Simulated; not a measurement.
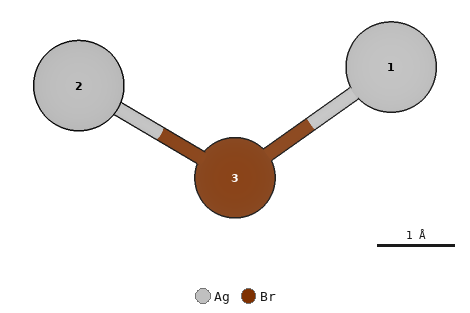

Fig. 1: The structure as given in the input (ball-and-stick view, seen at a tilt; atoms are numbered from 1 in the order of the input). Sticks mark near contacts. Bond lengths as drawn: Ag–Br 2.50 Å.

## Run report: Ag2Br (charge +1), single-point calculation

Ag2Br, charge +1, computed with UKS PBE-D4/def2-TZVP.

The geometry comes from this level: PBE0-D4/def2-TZVP.

## Input
```yaml
crystal:
  periodic: [false, false, false]
  atoms:
    - {symbol: Ag, position_ang: [0.578064, 1.408646, -1.460096]}
    - {symbol: Ag, position_ang: [-1.407957, -1.079642, 1.141208]}
    - {symbol: Br, position_ang: [0.829893, -0.329014, 0.318887]}
basis:
  gaussian: {orbitals: def2-TZVP, initial_orbitals: start.molden}
total_charge: 1
magnetization: {spin_polarized: true, initial_magnetization: 0}
hamiltonian: {xc: pbe, dispersion: d4}
scf: {omitted_lower_state_checks: [starts]}
output: {orbitals: {seedname: orbitals}}
```

Run as:
```bash
dft run in.yaml --threads 4 --pin off --events-out ev --progress --plain --max-ram 3916MiB
```

## What the program printed
```
Functional definition: PBE
  name "PBE"
  cite "Perdew, Burke & Ernzerhof, Phys. Rev. Lett. 77, 3865 (1996) doi:10.1103/PhysRevLett.77.3865"
  parent pbe
  parameter kappa = 0.804
  parameter beta = 0.06672455060314922
  exchange = pbe_x(kappa = kappa, mu = beta*pi^2/3)
  correlation = pbe_c(beta = beta)
these checks for a lower state are left out or cut short: starts
1082 factors; their error is unknown
mean field evaluation 1: about -78030.7953 eV, gradient 6.7e0 eV
mean field evaluation 2: about -78030.9327 eV, gradient 1.6e-1 eV
mean field evaluation 4: about -78030.9162 eV, gradient 1.3e-3 eV
mean field evaluation 8: about -78030.9162 eV, gradient 2.0e-5 eV
mean field -78030.91616924 eV, -2867.5832779648 hartree, gradient 2.0e-5 eV, S^2 0.000000; 0 other end points of the search recorded, 0 dependent functions left out
reference -78030.91621749 eV, -2867.5832797381 hartree; 36, 36 occupied and 92, 92 virtual orbitals, 1082 factors
Total energy: -78031.01883495 eV, -2867.5870508600 hartree
Checks for a lower state left out: starts
```

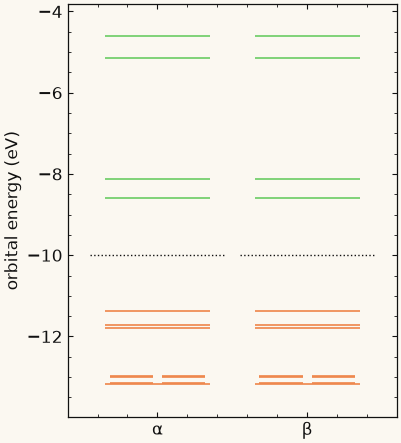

Fig. 2: Orbital energies near the frontier for α and β spins; the dotted line parts filled from empty levels, and levels within 0.02 eV of each other stand side by side. α: highest filled −11.38 eV, lowest empty −8.60 eV, 2.78 eV apart; β: highest filled −11.38 eV, lowest empty −8.60 eV, 2.78 eV apart.

## Results in brief

```json
{"quantity": "outcome", "value": "converged"}
{"quantity": "total energy", "value": "−78031.0188 eV"}
{"quantity": "mean-field energy", "value": "−78030.9162 eV"}
{"quantity": "dispersion energy", "value": "−0.1026 eV"}
{"quantity": "SCF solution under orbital rotations", "value": "stable"}
{"quantity": "HOMO", "value": "−11.38 eV"}
{"quantity": "LUMO", "value": "−8.60 eV"}
{"quantity": "hardware", "value": "4 threads of Arm Neoverse V1, 95 GiB of memory available, shared host"}
{"quantity": "wall time", "value": "2.6 s (CPU time 9.4 s)"}
{"quantity": "peak memory", "value": "0.32 GiB"}
```
